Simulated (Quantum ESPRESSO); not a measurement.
# Angle-resolved view of the (110) face of bcc Cs (4-atom slab), part 2 of 5

How far below the vacuum do the levels of the (110) face of bcc Cs (4-atom slab) lie, and where along the normal do they sit? Spin–orbit coupling is left out of the bands unless a step names it.

Quantum ESPRESSO 7.5; DFT, PBEsol, plane waves, ultrasoft GBRV pseudopotentials, scalar-relativistic.

So far: The starting structure; Relaxation.

## Step 3: Self-consistent run

The self-consistent run comes first.

Contents of scf.in:

```
&control
  calculation = 'scf'
  prefix = 'pes'
  outdir = './tmp'
  pseudo_dir = './pp'
  tprnfor = .true.
/
&system
  ibrav = 0
  nat = 4
  ntyp = 1
  ecutwfc = 40.0
  ecutrho = 200.0
  occupations = 'smearing'
  nbnd = 40
  smearing = 'fd'
  degauss = 0.00367
/
&electrons
  conv_thr = 2.4e-08
  mixing_beta = 0.3
  electron_maxstep = 120
  mixing_mode = 'local-TF'
/
ATOMIC_SPECIES
Cs 132.9055 cs_pbesol_v1.uspp.F.UPF
CELL_PARAMETERS angstrom
 5.254176160 0.000000000 0.000000000
 -7.005566460 4.953684570 0.000000000
 0.000000000 0.000000000 25.870050210
ATOMIC_POSITIONS crystal
Cs 0.000000000 0.000000000 0.748744220
Cs -0.000000200 0.500000000 0.582914740
Cs 0.000000000 0.000000000 0.417085280
Cs -0.000000200 0.500000000 0.251255800
K_POINTS automatic
12 12 1 0 0 0
```

Started as:

```
$ OMP_NUM_THREADS=1 mpirun -n 4 pw.x -nk 4 -in scf.in > scf.out
```

The program printed:

```text
[banner, memory and clock lines left out]
Program PWSCF v.7.5 starts

          URL

     Message from routine setup:
     using ibrav=0 with symmetry is DISCOURAGED, use correct ibrav instead

     G-vector sticks info

     bravais-lattice index     =            0
     lattice parameter (alat)  =       9.9290  a.u.
     unit-cell volume          =    4543.8800 (a.u.)^3
     number of atoms/cell      =            4
     number of atomic types    =            1
     number of electrons       =        36.00
     number of Kohn-Sham states=           40
     kinetic-energy cutoff     =      40.0000  Ry
     charge density cutoff     =     200.0000  Ry
     scf convergence threshold =      2.4E-08
     mixing beta               =       0.3000
     number of iterations used =            8  local-TF  mixing
     Exchange-correlation= SLA  PW   PSX  PSC
                           (   1   4  10   8   0   0   0)

     celldm(1)=   9.928954  celldm(2)=   0.000000  celldm(3)=   0.000000
     celldm(4)=   0.000000  celldm(5)=   0.000000  celldm(6)=   0.000000

     crystal axes: (cart. coord. in units of alat)
               a(1) = (   1.000000   0.000000   0.000000 )
               a(2) = (  -1.333333   0.942809   0.000000 )
               a(3) = (   0.000000   0.000000   4.923712 )

     reciprocal axes: (cart. coord. in units 2 pi/alat)
               b(1) = (  1.000000  1.414213 -0.000000 )
               b(2) = (  0.000000  1.060660  0.000000 )
               b(3) = (  0.000000 -0.000000  0.203099 )

     PseudoPot. # 1 for Cs read from file:
     ./pp/cs_pbesol_v1.uspp.F.UPF
     Pseudo is Ultrasoft + core correction, Zval =  9.0
     Generated by new atomic code, or converted to UPF format
     Using radial grid of  905 points,  6 beta functions with:
                l(1) =   0
                l(2) =   0
                l(3) =   1
                l(4) =   1
                l(5) =   2
                l(6) =   2
     Q(r) pseudized with  6 coefficients,  rinner =    1.500   1.500   1.500
                                                       1.500   1.500

     atomic species   valence    mass     pseudopotential
     Cs                9.00   132.90550     Cs( 1.00)

      4 Sym. Ops., with inversion, found ( 2 have fractional translation)

   Cartesian axes

     site n.     atom                  positions (alat units)
         1        Cs     tau(   1) = (   0.0000000   0.0000000   3.6866009  )
         2        Cs     tau(   2) = (  -0.6666667   0.4714045   2.8701043  )
         3        Cs     tau(   3) = (   0.0000000   0.0000000   2.0536078  )
         4        Cs     tau(   4) = (  -0.6666667   0.4714045   1.2371112  )

     number of k points=    74  Fermi-Dirac smearing, width (Ry)=  0.0037
                       cart. coord. in units 2pi/alat
        k(    1) = (   0.0000000   0.0000000   0.0000000), wk =   0.0138889
        k(    2) = (   0.0000000   0.0883884   0.0000000), wk =   0.0277778
        k(    3) = (   0.0000000   0.1767767   0.0000000), wk =   0.0277778
        k(    4) = (   0.0000000   0.2651651   0.0000000), wk =   0.0277778
        k(    5) = (   0.0000000   0.3535534   0.0000000), wk =   0.0277778
        k(    6) = (   0.0000000   0.4419418   0.0000000), wk =   0.0277778
        k(    7) = (   0.0000000  -0.5303301   0.0000000), wk =   0.0138889
        k(    8) = (   0.0833333   0.1178511   0.0000000), wk =   0.0277778
        k(    9) = (   0.0833333   0.2062395   0.0000000), wk =   0.0277778
        k(   10) = (   0.0833333   0.2946278   0.0000000), wk =   0.0277778
        k(   11) = (   0.0833333   0.3830162   0.0000000), wk =   0.0277778
        k(   12) = (   0.0833333   0.4714045   0.0000000), wk =   0.0277778
        k(   13) = (   0.0833333   0.5597929   0.0000000), wk =   0.0277778
        k(   14) = (   0.0833333  -0.4124790   0.0000000), wk =   0.0277778
        k(   15) = (   0.0833333  -0.3240907   0.0000000), wk =   0.0277778
        k(   16) = (   0.0833333  -0.2357023   0.0000000), wk =   0.0277778
[...]
k(   67) = (   0.4166667   0.5008672   0.0000000), wk =   0.0277778
        k(   68) = (  -0.5000000  -0.7071066   0.0000000), wk =   0.0138889
        k(   69) = (  -0.5000000  -0.6187183   0.0000000), wk =   0.0277778
        k(   70) = (  -0.5000000  -0.5303299   0.0000000), wk =   0.0277778
        k(   71) = (  -0.5000000  -0.4419416   0.0000000), wk =   0.0277778
        k(   72) = (  -0.5000000  -0.3535532   0.0000000), wk =   0.0277778
        k(   73) = (  -0.5000000  -0.2651649   0.0000000), wk =   0.0277778
        k(   74) = (  -0.5000000  -1.2374367   0.0000000), wk =   0.0138889

     Dense  grid:   217213 G-vectors     FFT dimensions: (  45,  80, 225)

     Smooth grid:   155099 G-vectors     FFT dimensions: (  40,  72, 200)

     Initial potential from superposition of free atoms

     starting charge      35.8490, renormalised to      36.0000

     negative rho (up, down):  4.808E-04 0.000E+00
     Starting wfcs are   52 randomized atomic wfcs

     per-process dynamical memory:   376.8 Mb

     Self-consistent Calculation

     iteration #  1     ecut=    40.00 Ry     beta= 0.30
     Davidson diagonalization with overlap
     ethr =  1.00E-02,  avg # of iterations =  2.9

     Threshold (ethr) on eigenvalues was too large:
     Diagonalizing with lowered threshold

     Davidson diagonalization with overlap
     ethr =  2.07E-04,  avg # of iterations =  6.6

     negative rho (up, down):  6.297E-06 0.000E+00

     total energy              =    -251.56654686 Ry
     estimated scf accuracy    <       0.07471939 Ry

     iteration #  2     ecut=    40.00 Ry     beta= 0.30
     Davidson diagonalization with overlap
     ethr =  2.08E-04,  avg # of iterations =  1.3

     total energy              =    -251.55535929 Ry
     estimated scf accuracy    <       0.05539167 Ry

     iteration #  3     ecut=    40.00 Ry     beta= 0.30
     Davidson diagonalization with overlap
     ethr =  1.54E-04,  avg # of iterations =  5.3

     total energy              =    -251.56044461 Ry
     estimated scf accuracy    <       0.00179055 Ry

     iteration #  4     ecut=    40.00 Ry     beta= 0.30
     Davidson diagonalization with overlap
     ethr =  4.97E-06,  avg # of iterations =  9.7

     total energy              =    -251.56044577 Ry
     estimated scf accuracy    <       0.00267488 Ry

     iteration #  5     ecut=    40.00 Ry     beta= 0.30
     Davidson diagonalization with overlap
     ethr =  4.97E-06,  avg # of iterations =  3.2

     total energy              =    -251.56063598 Ry
[...]
Davidson diagonalization with overlap
     ethr =  1.73E-07,  avg # of iterations =  3.1

     negative rho (up, down):  6.206E-06 0.000E+00

     total energy              =    -251.56070904 Ry
     estimated scf accuracy    <       0.00001693 Ry

     iteration #  9     ecut=    40.00 Ry     beta= 0.30
     Davidson diagonalization with overlap
     ethr =  4.70E-08,  avg # of iterations =  5.7

     negative rho (up, down):  5.016E-07 0.000E+00

     total energy              =    -251.56071410 Ry
     estimated scf accuracy    <       0.00000056 Ry

     iteration # 10     ecut=    40.00 Ry     beta= 0.30
     Davidson diagonalization with overlap
     ethr =  1.57E-09,  avg # of iterations =  4.8

     negative rho (up, down):  2.154E-06 0.000E+00

     total energy              =    -251.56071435 Ry
     estimated scf accuracy    <       0.00000111 Ry

     iteration # 11     ecut=    40.00 Ry     beta= 0.30
     Davidson diagonalization with overlap
     ethr =  1.57E-09,  avg # of iterations =  2.6

     negative rho (up, down):  1.812E-06 0.000E+00

     End of self-consistent calculation

          k = 0.0000 0.0000 0.0000 ( 19317 PWs)   bands (ev):

   -23.1605 -23.1605 -22.9482 -22.9444  -9.9704  -9.9688  -9.8810  -9.8809
    -9.8627  -9.8627  -9.7645  -9.6980  -9.6898  -9.6729  -9.6602  -9.6600
    -0.7321  -0.4306   0.0534   0.5983   1.5853   1.8155   2.1648   2.5539
     2.6733   2.7391   2.9397   3.0744   3.2550   3.3944   3.5057   3.8317
     3.9901   4.0755   4.1179   4.1576   4.2461   4.2664   4.3549   4.4200

          k = 0.0000 0.0884 0.0000 ( 19343 PWs)   bands (ev):

   -23.1603 -23.1603 -22.9479 -22.9442  -9.9692  -9.9678  -9.8855  -9.8853
    -9.8662  -9.8662  -9.7631  -9.7045  -9.6872  -9.6771  -9.6641  -9.6634
    -0.6732  -0.3737   0.1090   0.6558   1.6031   1.8374   2.1732   2.5203
     2.6369   2.7362   2.8983   3.0563   3.2122   3.4232   3.4618   3.8506
     3.9134   4.0092   4.0184   4.0748   4.2002   4.3431   4.4075   4.4676

          k = 0.0000 0.1768 0.0000 ( 19364 PWs)   bands (ev):

   -23.1596 -23.1596 -22.9470 -22.9437  -9.9660  -9.9653  -9.9028  -9.9024
    -9.8708  -9.8707  -9.7600  -9.7196  -9.6934  -9.6860  -9.6713  -9.6667
    -0.5014  -0.2085   0.2688   0.8192   1.6501   1.8963   2.1992   2.3968
     2.5119   2.7039   2.7740   3.0192   3.0479   3.3311   3.5367   3.8830
     3.8901   3.9798   4.0113   4.0631   4.1175   4.3369   4.4000   4.5385

          k = 0.0000 0.2652 0.0000 ( 19379 PWs)   bands (ev):

   -23.1586 -23.1586 -22.9458 -22.9430  -9.9620  -9.9618  -9.9296  -9.9291
[...]
k = 0.0000 0.3536 0.0000 ( 19370 PWs)   bands (ev):

[...]
k = 0.0000 0.4419 0.0000 ( 19355 PWs)   bands (ev):

[...]
k = 0.0000-0.5303 0.0000 ( 19340 PWs)   bands (ev):

[...]
k = 0.0833 0.1179 0.0000 ( 19377 PWs)   bands (ev):

[...]
k = 0.0833 0.2062 0.0000 ( 19392 PWs)   bands (ev):

[...]
k = 0.0833 0.2946 0.0000 ( 19397 PWs)   bands (ev):

[...]
k = 0.0833 0.3830 0.0000 ( 19383 PWs)   bands (ev):

[...]
k = 0.0833 0.4714 0.0000 ( 19373 PWs)   bands (ev):

[...]
k = 0.0833 0.5598 0.0000 ( 19384 PWs)   bands (ev):

[...]
k = 0.0833-0.4125 0.0000 ( 19380 PWs)   bands (ev):

[...]
k = 0.0833-0.3241 0.0000 ( 19425 PWs)   bands (ev):

[...]
k = 0.0833-0.2357 0.0000 ( 19403 PWs)   bands (ev):

[...]
k = 0.0833-0.1473 0.0000 ( 19400 PWs)   bands (ev):

[...]
k = 0.0833-0.0589 0.0000 ( 19359 PWs)   bands (ev):

[...]
k = 0.0833 0.0295 0.0000 ( 19343 PWs)   bands (ev):

[...]
k = 0.1667 0.2357 0.0000 ( 19391 PWs)   bands (ev):

[...]
k = 0.1667 0.3241 0.0000 ( 19393 PWs)   bands (ev):

[...]
k = 0.1667 0.4125 0.0000 ( 19411 PWs)   bands (ev):

[...]
k = 0.1667-0.2946 0.0000 ( 19436 PWs)   bands (ev):

[...]
k = 0.1667-0.2062 0.0000 ( 19427 PWs)   bands (ev):

[...]
k = 0.1667-0.1179 0.0000 ( 19416 PWs)   bands (ev):

[...]
k = 0.1667-0.0295 0.0000 ( 19400 PWs)   bands (ev):

[...]
k = 0.2500-0.1768 0.0000 ( 19438 PWs)   bands (ev):

[...]
k = 0.2500-0.0884 0.0000 ( 19427 PWs)   bands (ev):

[...]
k = 0.2500-0.0000 0.0000 ( 19403 PWs)   bands (ev):

[...]
k = 0.3333-0.0589 0.0000 ( 19436 PWs)   bands (ev):

[...]
k = 0.4167 0.9428 0.0000 ( 19455 PWs)   bands (ev):

[...]
k = 0.4167 1.0312 0.0000 ( 19424 PWs)   bands (ev):

[...]
k = 0.4167 0.0589 0.0000 ( 19380 PWs)   bands (ev):

[...]
k = 0.4167 0.1473 0.0000 ( 19355 PWs)   bands (ev):

[...]
k = 0.4167 0.2357 0.0000 ( 19373 PWs)   bands (ev):

[...]
k = 0.4167 0.3241 0.0000 ( 19396 PWs)   bands (ev):

[...]
k = 0.4167 0.4125 0.0000 ( 19431 PWs)   bands (ev):

[...]
k = 0.4167 0.5009 0.0000 ( 19439 PWs)   bands (ev):

[...]
k =-0.5000-0.7071 0.0000 ( 19512 PWs)   bands (ev):

[...]
k =-0.5000-0.6187 0.0000 ( 19487 PWs)   bands (ev):

[...]
k =-0.5000-0.5303 0.0000 ( 19474 PWs)   bands (ev):

[...]
k =-0.5000-0.4419 0.0000 ( 19431 PWs)   bands (ev):

[...]
k =-0.5000-0.3536 0.0000 ( 19382 PWs)   bands (ev):

[...]
k =-0.5000-0.2652 0.0000 ( 19384 PWs)   bands (ev):

[...]
0.8361   0.9392   1.0848   1.1132   1.7385   1.8133   1.9228   1.9470
     2.1872   2.2373   2.4750   2.5165   2.9308   2.9480   3.6887   3.7759
     4.0268   4.1381   4.2628   4.3068   4.4564   4.4730   4.6905   4.6906

          k =-0.5000-1.2374 0.0000 ( 19340 PWs)   bands (ev):

   -23.1567 -23.1567 -22.9425 -22.9425  -9.9835  -9.9835  -9.9549  -9.9549
    -9.8759  -9.8758  -9.7896  -9.7896  -9.7127  -9.7127  -9.6713  -9.6713
     0.8977   0.8977   1.0061   1.0061   1.7789   1.7789   1.9379   1.9379
     2.1970   2.1970   2.4703   2.4703   2.9305   2.9306   4.0063   4.0063
     4.0536   4.0536   4.3008   4.3008   4.4324   4.4324   4.6974   4.6974

     the Fermi energy is     0.8764 ev

!    total energy              =    -251.56071449 Ry
     estimated scf accuracy    <       0.00000001 Ry
     smearing contrib. (-TS)   =      -0.00319137 Ry
     internal energy E=F+TS    =    -251.55752312 Ry

     The total energy is F=E-TS. E is the sum of the following terms:
     one-electron contribution =    -246.73338960 Ry
     hartree contribution      =     126.68950268 Ry
     xc contribution           =    -119.77450525 Ry
     ewald contribution        =     -11.73913096 Ry

     convergence has been achieved in  11 iterations

     negative rho (up, down):  1.812E-06 0.000E+00

     Forces acting on atoms (cartesian axes, Ry/au):

     atom    1 type  1   force =     0.00000000    0.00000000   -0.00045967
     atom    2 type  1   force =     0.00000000    0.00000000    0.00018820
     atom    3 type  1   force =     0.00000000    0.00000000   -0.00018820
     atom    4 type  1   force =     0.00000000    0.00000000    0.00045967

     Total force =     0.000702     Total SCF correction =     0.000044

     XML data file, charge density, pseudopotentials, collected wavefunctions

                                        0.00s GPU  (    1148 calls)
```

The job ended after 9.7 min (4 MPI ranks of Arm Neoverse V1, shared host).

This step gave:

* free energy: -3422.6579 eV
* Fermi energy: 0.8764 eV

## Step 4: Planar potential and vacuum level

pp.x writes the bare plus Hartree potential and average.x takes its planar mean, whose flat part in the vacuum is the vacuum level.

Contents of pp.in:

```
&inputpp
  prefix = 'pes'
  outdir = './tmp'
  filplot = 'v.dat'
  plot_num = 11
/
```

Contents of average.in:

```
1
v.dat
1.0
400
3
3.779
```

Started as:

```
$ OMP_NUM_THREADS=1 pp.x -in pp.in > pp.out
$ OMP_NUM_THREADS=1 average.x < average.in > average.out
```

The program printed:

```text
[banner, memory and clock lines left out]
Program POST-PROC v.7.5 starts

          URL

     ./tmp/pes.save/

     IMPORTANT: XC functional enforced from input :
     Exchange-correlation= PBESOL
                           (   1   4  10   8   0   0   0)
     Any further DFT definition will be discarded
     Please, verify this is what you really want

     G-vector sticks info

     negative rho (up, down):  1.812E-06 0.000E+00

     Calling punch_plot, plot_num =  11
     Writing data to file  v.dat
     Message from routine chdens:
     namelist plot not found or invalid, exiting
```

Wall time 3.2 s (1 MPI rank).

Numbers from this step:

```yaml
work_function_upper_face: 2.103 eV
work_function_lower_face: 2.103 eV
```

The planar mean, electrostatic potential oscillates, so the rows of the table below give means over windows of 2.5 Å about each position, cut where the curve ends. Its maxima inside the range that stand out by 2 % of the span (Å: eV): 8.7: 1.85, 12.9: 1.83, 17.2: 1.85. Its minima: 6.5: -11.2, 10.8: -11.1, 15.1: -11.1, 19.4: -11.2.

From the Fermi level. Table of planar mean, electrostatic potential by z; means over each step:

```
z (Å)  planar mean, electrostatic potential (eV)
  0.0                                       2.10
  2.5                                       2.05
  5.0                                     -0.657
  7.5                                      -2.93
 10.0                                      -3.78
 12.5                                      0.365
 15.0                                      -4.91
 17.5                                      0.792
 20.0                                      -4.49
 22.5                                       1.91
 25.0                                       2.10
```

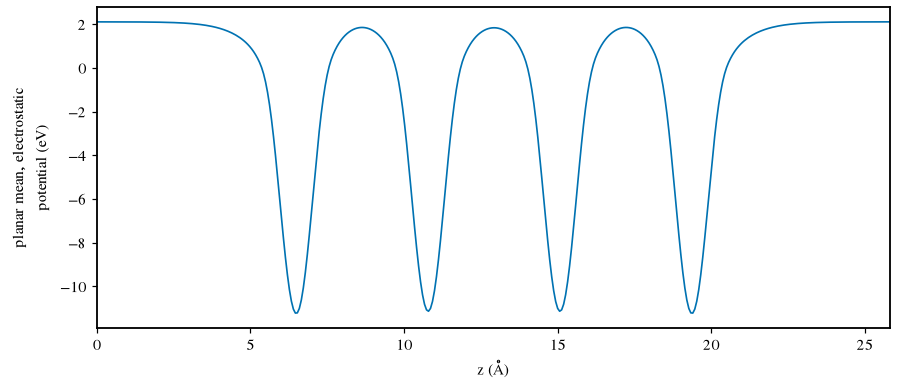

Planar mean, electrostatic potential, plotted against z.

[end of part 2 of 5]

[Logs are printed without paths, hosts, clocks, repeated set-up lines and the standing remarks that a program may print on its own settings, such as how far it seeks lower states.]

[Hosts, paths, dates, database ids (printed as entryN), source tags and the programs' standing remarks are cut or masked in the printed files.]

[Maps of the electrostatic potential energy from the unnamed code leave out the sawtooth potential of an applied field or a dipole correction, so their vacuum need not be flat; work functions include it.]
